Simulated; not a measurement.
# AlRh with Si on a Al site: spectral function in the small cell's zone, part 2 of 2

Wanted: the spectral function A(k,E) of AlRh with Si on a Al site along the parent's path.

DFT, r2SCAN, plane-wave PAW, default files, scalar-relativistic.

So far. Step 2 (The host crystal): The DOS rests on a finite mesh, so a small value at the Fermi level is uncertain. At the Fermi level the DOS is 0.41 states/eV a cell, and on the broadened curves Rh 4d holds 63 % of the total there.

**4. Unfolding onto the small cell**

The supercell folds the bands of 8 small cells together. Projecting each state on the small cell's wave vectors undoes that and gives the initial-state part of what angle-resolved photoemission maps, without matrix elements.

input.yaml

```yaml
crystal:
  lattice:
    - [5.95464494, 0.0, 0.0]
    - [0.0, 5.95464494, 0.0]
    - [0.0, 0.0, 5.95464494]
  atoms:
    - { symbol: Rh, position: [0.2532289468, 0.2467710532, 0.2467710532] }
    - { symbol: Rh, position: [0.2532289468, 0.2467710532, 0.7532289468] }
    - { symbol: Rh, position: [0.2532289468, 0.7532289468, 0.2467710532] }
    - { symbol: Rh, position: [0.2532289468, 0.7532289468, 0.7532289468] }
    - { symbol: Rh, position: [0.7467710532, 0.2467710532, 0.2467710532] }
    - { symbol: Rh, position: [0.7467710532, 0.2467710532, 0.7532289468] }
    - { symbol: Rh, position: [0.7467710532, 0.7532289468, 0.2467710532] }
    - { symbol: Rh, position: [0.7467710532, 0.7532289468, 0.7532289468] }
    - { symbol: Al, position: [0.0, 0.0, 0.0] }
    - { symbol: Al, position: [0.0, 0.0, 0.5] }
    - { symbol: Al, position: [0.0, 0.5, 0.0] }
    - { symbol: Al, position: [0.0, 0.5, 0.5] }
    - { symbol: Si, position: [0.5, 0.0, 0.0] }
    - { symbol: Al, position: [0.5, 0.0, 0.5] }
    - { symbol: Al, position: [0.5, 0.5, 0.0] }
    - { symbol: Al, position: [0.5, 0.5, 0.5] }
kpoints:
  mp_grid: { grid: [6, 6, 6] }
scf:
  occupations: { method: fermi_dirac, width: 0.05 }
  n_extra_bands: 18
hamiltonian:
  xc: r2scan
  pseudopotentials: { kind: paw }
output:
  forces: true
  stress: true
  dos:
    projected: true
    de: 0.05
    e_range: [-30, 12]
    method: { smearing: { sigma: 0.1, scheme: gaussian } }
  eigenstates:
    kpoints:
      - [0.0, 0.0, 0.0]
      - [0.0, 0.16666667, 0.0]
      - [0.0, 0.33333333, 0.0]
      - [0.0, 0.5, 0.0]
      - [0.0, -0.33333333, 0.0]
      - [0.0, -0.16666667, 0.0]
      # [... 31 more points ...]
      - [0.0, 0.0, 0.33333333]
      - [0.0, 0.0, 0.16666667]
    e_range: [-9.0, 4.0]
    unfold: { supercell_matrix: [[2, 0, 0], [0, 2, 0], [0, 0, 2]] }
```

Launch:

```sh
$ dft run input.yaml --threads 4 --pin off --max-ram 10240MiB --backend cpu --events-out ev --progress --plain --runs-dir out
```

Numbers of over 12 decimals in the logs are rounded to 6 here.

The program printed:

```text
[...]
Crystal: 16 atoms, lattice volume = 211.139 Å³
Basis set: ecut = 500 eV, 5377 PW (Γ), exchange–correlation on 180×180×180 points (64 copies of the dense FFT grid, shifted against one another)
Bands: 99, of which v1, the nominal top of the filled ones, is band 81 counted from 1 (80 counted from 0)
Symmetry: 48 space group operations
[...]
k-points: 20 of 216
[...]
SCF iter   1: F=—  HF=-55761.500733 eV  |F-HF|=—  |Δ(HF+E_count)|=         —  Δρ=8.44e-3  dr2=1.52e-1  dr2_τ=1.77e-1  ethr=1.77e-3  ⟨swp⟩=7.0  Hψ=7971  notcnv=0  defer=28
[...]
SCF iter   7: F=-55761.629130 eV  HF=-55761.629130 eV  |F-HF|=4.55e-8  |Δ(HF+E_count)|=   5.37e-7  Δρ=7.05e-6  dr2=8.79e-8  dr2_τ=5.27e-9  ethr=6.21e-11  ⟨swp⟩=10.9  Hψ=10397  notcnv=0
SCF 1 converged in 7 iterations: F = -55761.629130 eV  dr2 = 8.79e-8
[...]
NSCF: frozen V_eff on 39 k-points
SCF converged after 7 iterations
Free energy (F): -55761.629130 eV
[...]
Internal energy: -55761.573058 eV  (E = F + TS)
E sigma→0 (E₀):  -55761.601094 eV
Entropy (-TS):   -0.056071 eV (-3.504 meV/atom)
Fermi energy:    17.318145 eV
[...]
--- Forces (eV/Å), atoms counted from 1 ---
  atom   1  Rh     0.00045732    -0.00045732    -0.00045732
  atom   2  Rh     0.00045732    -0.00045732     0.00045732
  atom   3  Rh     0.00045732     0.00045732    -0.00045732
  atom   4  Rh     0.00045732     0.00045732     0.00045732
  atom   5  Rh    -0.00045732    -0.00045732    -0.00045732
  atom   6  Rh    -0.00045732    -0.00045732     0.00045732
  atom   7  Rh    -0.00045732     0.00045732    -0.00045732
  atom   8  Rh    -0.00045732     0.00045732     0.00045732
  atom   9  Al     0.00000000     0.00000000     0.00000000
  atom  10  Al     0.00000000     0.00000000    -0.00000000
  atom  11  Al    -0.00000000     0.00000000    -0.00000000
  atom  12  Al     0.00000000    -0.00000000    -0.00000000
  atom  13  Si     0.00000000     0.00000000     0.00000000
  atom  14  Al     0.00000000     0.00000000    -0.00000000
  atom  15  Al     0.00000000    -0.00000000     0.00000000
  atom  16  Al     0.00000000     0.00000000     0.00000000
  max |Σ_I F_I| component: 5.42e-18 eV/Å
--- Stress (GPa, compression-positive) ---
       -1.115337      -0.000000       0.000000
       -0.000000      -1.115337       0.000000
        0.000000       0.000000      -1.115337
  P = ⅓ Tr σ = -1.1153 GPa (-11.153 kbar)
--- Band table (eV; the first three rows and the last of 20) ---
  k-point 0: bands = [... 77 lower, 16.6330, 16.6330, 16.6330, 16.7157, 16.7157, 17.4572, 17.4572, 17.4572, ... 14 higher]
  k-point 1: bands = [... 77 lower, 16.2196, 16.6385, 16.7102, 16.8121, 16.8121, 17.4480, 17.4480, 17.5095, ... 14 higher]
  k-point 2: bands = [... 77 lower, 16.2724, 16.6533, 16.6954, 17.1076, 17.1076, 17.4128, 17.4128, 17.8192, ... 14 higher]
  k-point 19: bands = [... 77 lower, 14.1965, 14.1965, 14.2369, 20.1464, 20.1464, 20.1464, 20.2227, 20.9086, ... 14 higher]
```

Wall time 25 s (4 threads of AMD EPYC 7B13 (Zen 3), shared host); peak memory 1.6 GiB; 97 s of CPU time.

This step gave:

| Property | Result |
| --- | --- |
| pressure | -1.115 GPa |
| share of occupied states in no projected shell | 0.011 of the occupied states in the window |
| DOS at the Fermi level | 6.539 states/eV/cell |

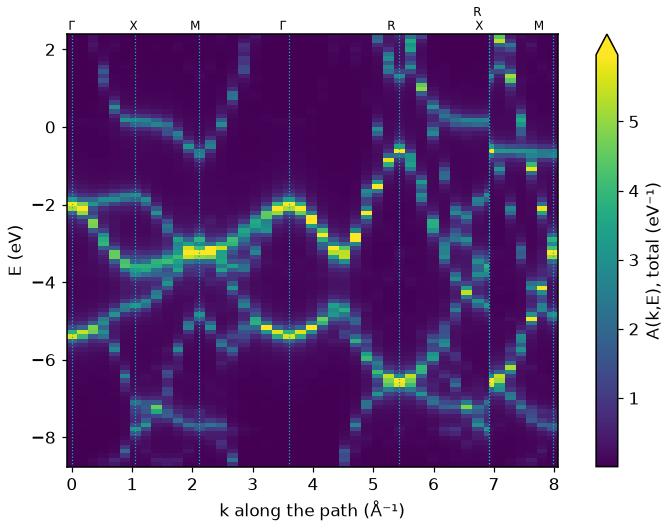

A(k,E), total over k along the path and E. Zero: Fermi level.

Peaks of A(k,E) at the labelled points: for each region the eleven nearest the zero at most, each over 6 % of that point's highest, and the highest may be left out; weight and spread sum the levels within three half widths or 0.3 eV, so near peaks share levels. Peaks of the spectral function:

```csv
point,weight on,E (eV),A (1/eV),weight near the peak,rms spread of levels (eV)
Γ,total,-5.36,6.262,1.975,0
Γ,total,-2.02,9.349,2.957,0.01
X,total,-7.8,3.168,0.976,0.008
X,total,-7.36,1.023,0.835,0.102
X,total,-7.12,2.255,0.835,0.102
X,total,-4.6,3.226,0.992,0.019
X,total,-3.74,3.516,1.806,0.088
X,total,-3.6,3.905,1.977,0.128
X,total,-1.8,3.14,0.999,0.028
X,total,0.14,3.141,0.982,0
M,total,-7.72,2.166,0.67,0.011
M,total,-7.38,0.683,0.163,0.047
M,total,-4.86,3.207,1.001,0.028
M,total,-3.74,0.94,0.17,0.045
M,total,-3.24,7.897,2.789,0.045
M,total,-2.9,3.849,0.992,0
M,total,-0.68,3.168,0.994,0.009
R,total,-6.58,9.112,2.867,0
R,total,-0.6,6.28,1.971,0.005
R,total,1.3,2.866,0.881,0
```

The DOS has structure finer than the step of the table below, so its rows give means over 2 eV, whole bins alone (the curve runs from -13.8 to 4.72 eV). Peaks (eV: height): total -5.2: 19.2, -4.6: 16.1, -2.7: 25.0, 0.2: 12.8; Rh 4d -5.2: 15.0, -4.6: 13.7, -3.7: 19.3, -2.7: 22.1; Al 3p -5.6: 4.36, -4.2: 2.61, -3.5: 2.31, 0.2: 2.98; Al 3s -7.6: 2.57, -7.3: 3.08, 3.9: 3.42, 4.2: 3.53; Rh 5s -11.5: 0.768, -9.8: 1.09, -9.1: 0.760, 3.9: 2.83.

* holds the states left over by the projection beside any projected weight of its own. DOS against E, zero at the Fermi level; means over each step; 7 of 8 lines; values in states/eV/cell:

```csv
E (eV),total,Rh 4d,Al 3p,Al 3s,Rh 5s,Si 3p,Rh 5p*
-12,0.766,0.0319,0.130,0.108,0.274,0.00402,0.00852
-10,1.60,0.124,0.402,0.402,0.388,0.0649,0.0282
-8,5.55,1.97,1.19,1.56,0.396,0.249,0.0962
-6,9.74,6.16,2.11,0.446,0.332,0.544,0.126
-4,16.6,14.0,1.89,0.0807,0.206,0.257,0.206
-2,12.8,10.8,1.21,0.0881,0.180,0.149,0.274
0,5.50,3.31,1.36,0.153,0.215,0.240,0.180
2,3.69,1.02,1.37,0.479,0.0944,0.207,0.329
```

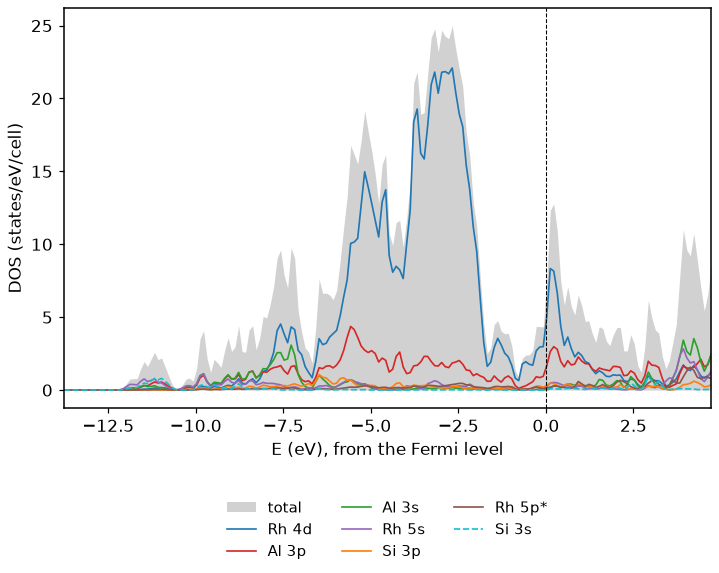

DOS, plotted against E.

Sums over each group's atoms; a table of it gives point samples, which can step over narrow peaks. DOS of the group against E, zero at the Fermi level; 7 of 10 lines; values in states/eV:

```csv
E (eV),Rh1: Rh 4d,Al10: Al 3p,Al9: Al 3p,Rh1: Rh 5s,Si13: Si 3p,Al9: Al 3s,Al12: Al 3p
-12,0.00709,0.00796,0.0115,0.217,0.00133,0.0506,0.00221
-10,0.0892,0.146,0.254,0.533,0.0746,0.135,0.0259
-8,1.38,0.785,0.335,0.462,0.262,0.883,0.129
-6,4.28,0.768,0.847,0.269,0.584,0.143,0.164
-4,9.97,0.662,0.601,0.208,0.254,0.0155,0.248
-2,9.61,0.459,0.472,0.167,0.147,0.0393,0.156
0,5.29,0.718,0.701,0.258,0.332,0.0281,0.263
2,1.00,0.723,0.664,0.0576,0.253,0.261,0.154
4,1.43,0.571,0.646,2.24,0.374,0.998,0.243
```

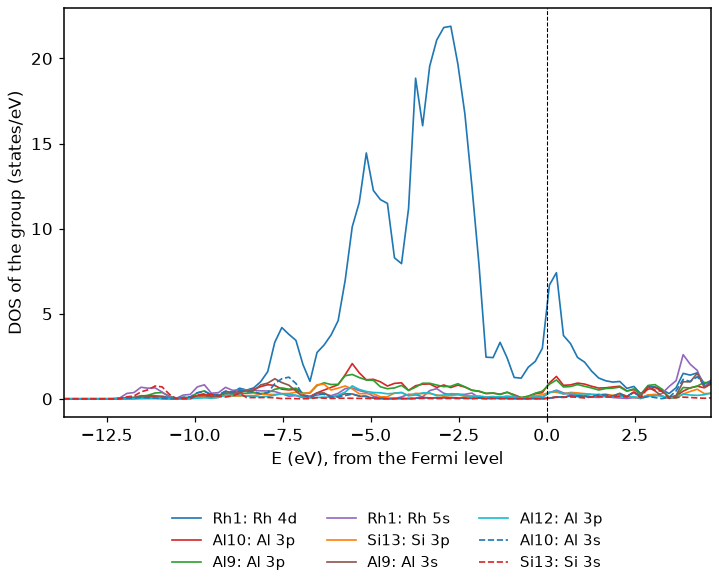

DOS of the group, plotted against E.

This run's widths, added to any smearing of the DOS itself: Gaussian 0.15 eV, Lorentzian 0.2 eV plus 0.03 an eV of depth. Table of intensity by binding energy, zero at the Fermi level; values in % of the maximum within 13 eV:

```csv
binding energy (eV),21.2 eV,100 eV,400 eV,1486.7 eV,5414.7 eV
0,8.69,12.2,8.81,8.75,8.91
2,49.9,52.7,50.0,50.0,50.1
4,57.8,64.4,58.0,57.8,57.8
6,26.2,46.8,27.1,26.9,28.4
8,9.73,33.4,11.1,11.4,15.3
10,1.45,12.0,2.18,2.48,5.21
12,-,4.18,0.797,0.966,2.26
```

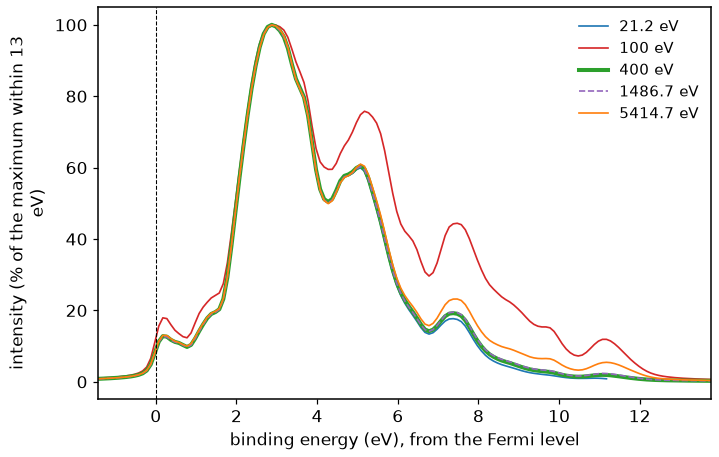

Intensity against binding energy.

Maxima picked by a test of local sharpness, so broad peaks and shoulders can be missing; peaks within 0.45 eV of a curve's cut are left out. Valence peaks, by row:

```csv
photon energy (eV),binding energy (eV),height (% of the maximum within 13 eV),main shell,its share (%)
21.2,7.35,17.7,Rh 4d,95.91
21.2,5.05,59.96,Rh 4d,99.19
21.2,2.85,100,Rh 4d,99.66
21.2,0.2,12.74,Rh 4d,98.76
100,11.15,11.95,Si 3s,47.44
100,7.45,44.41,Al 3s,37.11
100,5.2,75.83,Rh 4d,64.17
100,2.95,100,Rh 4d,83.52
100,0.2,18.15,Rh 4d,58.24
400,7.35,19.24,Rh 4d,87.72
400,5.1,60.52,Rh 4d,97.58
400,2.9,100,Rh 4d,99.04
400,0.2,12.93,Rh 4d,96.69
1487,7.35,19.53,Rh 4d,86.52
1487,5.1,60.28,Rh 4d,98.1
1487,2.9,100,Rh 4d,99.17
1487,0.2,12.84,Rh 4d,97.5
5415,11.15,5.453,Rh 5s,36.78
5415,7.45,23.22,Rh 4d,70.96
5415,5.1,61.06,Rh 4d,95.3
5415,2.9,100,Rh 4d,97.59
5415,0.2,13.17,Rh 4d,93.57
```

The intensity has structure finer than the step of the table below, so its rows give means over 1 eV, whole bins alone (the curve runs from -13.8 to 1.43 eV). Peaks (eV: height): Rh L-beta2 -3.2: 100.0; Al K-beta -5.4: 99.8; Al L2,3 -7.5: 99.7; Si K-beta -6.2: 100.0; Si L2,3 -11.1: 99.4, -9.6: 44.6.

Shapes are the site's partial DOS without matrix elements, which overweights lines from ligand s bands. The intensity by emission energy less the core level's binding energy, zero at the Fermi level; means over each step; values in % of the unpolarised maximum:

```csv
emission energy less the core level's binding energy (eV),Rh L-beta2,Al K-beta,"Al L2,3",Si K-beta,"Si L2,3"
-13,3.14,1.80,0.851,1.40,3.39
-12,4.19,5.16,5.33,2.55,31.3
-11,5.84,11.3,8.97,5.21,80.0
-10,8.61,16.6,21.6,13.9,35.7
-9,13.8,28.9,40.7,28.4,37.1
-8,22.7,43.4,76.0,45.3,16.7
-7,34.6,46.6,61.1,72.0,5.82
-6,52.7,76.0,25.3,95.4,7.04
-5,74.4,89.0,13.2,60.6,3.45
-4,91.3,68.2,4.36,49.8,2.06
-3,97.6,64.4,6.99,40.9,3.56
-2,73.6,44.4,4.54,28.3,2.77
-1,42.0,25.0,2.47,20.2,1.59
0,23.6,14.6,0.985,15.0,0.604
```

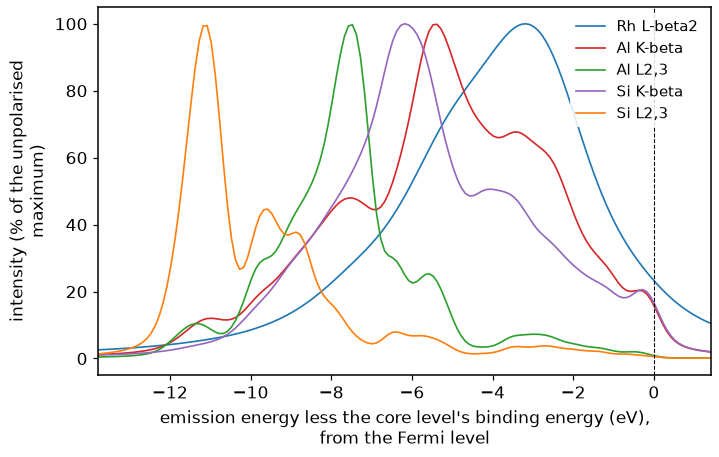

Intensity against emission energy less the core level's binding energy.

Shapes are the site's partial DOS without matrix elements, which overweights lines from ligand s bands. Emission peaks, by row:

```csv
line,energy (eV),height (%)
Rh L-beta2,-3.2,100
Al K-beta,-11,12.02
Al K-beta,-7.55,47.98
Al K-beta,-5.4,100
Al K-beta,-3.4,67.71
"Al L2,3",-11.35,10.45
"Al L2,3",-7.5,100
"Al L2,3",-5.6,25.37
Si K-beta,-6.2,100
Si K-beta,-4.05,50.59
Si K-beta,-0.3,20.62
"Si L2,3",-11.1,100
"Si L2,3",-9.6,44.76
"Si L2,3",-8.85,37.77
"Si L2,3",-6.4,7.954
```

Recipe: projected DOS times atomic cross section and asymmetry factor (unpolarised light, 54.7° from the beam), occupied states only, Fermi edge at 77 K, a Lorentzian width of 0.2 eV growing by 0.03 eV per eV of binding energy, and a resolution of 0.15 eV. Curves are cut 10 eV under the photon energy, above any shell that the free atom's threshold puts out of reach, or at the lower edge of the window: 11.2 eV at 21.2 eV, 13.8 eV at 100 eV, 13.8 eV at 400 eV, 13.8 eV at 1486.7 eV and 13.8 eV at 5414.7 eV. A star in tables and legends marks shells that hold the states left over by the projection (1.1 % of the filled ones), a stand-in for orbitals that the files don't project on. Matrix elements of the solid and inelastic losses aren't modelled, nor non-dipole terms, which matter above 3 keV.

How the area divides among the shells (%):

```csv
shell,21.2 eV,100 eV,400 eV,1486.7 eV,5414.7 eV
Rh 5s,0.0,1.9,0.4,0.9,4.4
Rh 4d,98.8,59.1,96.1,96.0,89.6
Al 3s,0.4,9.8,1.3,1.7,3.9
Al 3p,0.5,19.8,1.3,0.5,0.4
Si 3s,0.0,2.8,0.4,0.5,1.3
Si 3p,0.2,6.5,0.5,0.2,0.2
```

States with weight above 0.08 nearest the zero at Γ of the zone, within the window kept, -8.6 to 2.3 eV (levels that the program groups as degenerate share a row):

```csv
E (eV),"weight, total"
-5.37,1.98
-2.01,2.95
```

States with weight above 0.08 nearest the zero at X of the zone, within the window kept, -8.6 to 2.3 eV (levels that the program groups as degenerate share a row):

```csv
E (eV),"weight, total"
-7.81,0.97
-7.37,0.17
-7.12,0.66
-4.60,0.99
-3.76,0.82
-3.58,0.98
-3.32,0.17
-1.79,0.33
-1.79,0.66
0.14,0.98
```

States with weight above 0.08 nearest the zero at M of the zone, within the window kept, -8.6 to 2.3 eV (levels that the program groups as degenerate share a row):

```csv
E (eV),"weight, total"
-7.72,0.66
-7.37,0.16
-4.86,0.99
-3.76,0.16
-3.32,0.82
-3.24,0.98
-3.21,0.99
-2.89,0.99
-0.69,0.98
```

States with weight above 0.08 nearest the zero at R of the zone, within the window kept, -8.6 to 2.3 eV (levels that the program groups as degenerate share a row):

```csv
E (eV),"weight, total"
-6.58,2.87
-0.60,1.96
1.30,0.88
```

The largest force component on a free atom is 0.000 eV/Å, so the atoms are at rest for these settings too. At the Fermi level the DOS is 6.54 states/eV a cell, and on the broadened curves Rh 4d holds 68 % of the total there.

**5. Outcome**

- least gap of the main run, on its meshes and path: under 0.05 eV or none
- weight of the stored levels near the edges (6 eV each way at most) held by levels of under half a state: 22 %, in 6.4 levels a point
- strongest listed peak within 13 eV of the zero, at 1486.7 eV: 2.9 eV binding, mostly Rh 4d
- strongest listed peak within 13 eV of the zero, at 21.2 eV: 2.9 eV binding, mostly Rh 4d
- Rh 4d centre of the filled part: -3.86 eV (8.5 states an atom)

What this shows: In AlRh with Si on a Al site, 71 % of the unfolded weight of the stored levels near the edges (6 eV each way at most) lies in levels of weight 0.8 or more, which follow one band of the small cell, and 22 % in levels under 0.5; close or degenerate levels can share a band's weight without a visible splitting, and the cell has no clear gap on its mesh. At 21.2 eV the valence spectrum has its highest listed peaks within 10.8 eV at 2.9 eV (Rh 4d) and 5.0 eV (Rh 4d). At 1486.7 eV the valence spectrum has its highest listed peaks within 13 eV at 2.9 eV (Rh 4d) and 5.1 eV (Rh 4d). The shell named is the one with most of the intensity, cross sections included, not always the one with most states there. The structure comes from a computed Materials Project entry, not from a measurement. Point labels of the unfolded spectra are those of the small cell's ideal zone; band tables of other cells use their own zones, and a strained cell shifts the points a little. One cell of 16 atoms and one direction of each star were sampled; over many such cells the split levels would merge into broadened bands.

[Logs are printed without paths, hosts, clocks, repeated set-up lines and the standing remarks that a program may print on its own settings, such as how far it seeks lower states.]

[Hosts, paths, dates, database ids (printed as entryN), source tags and the programs' standing remarks are cut or masked in the printed files.]

[Maps of the electrostatic potential energy from the program leave out the sawtooth potential of an applied field or a dipole correction, so their vacuum need not be flat; work functions include it.]
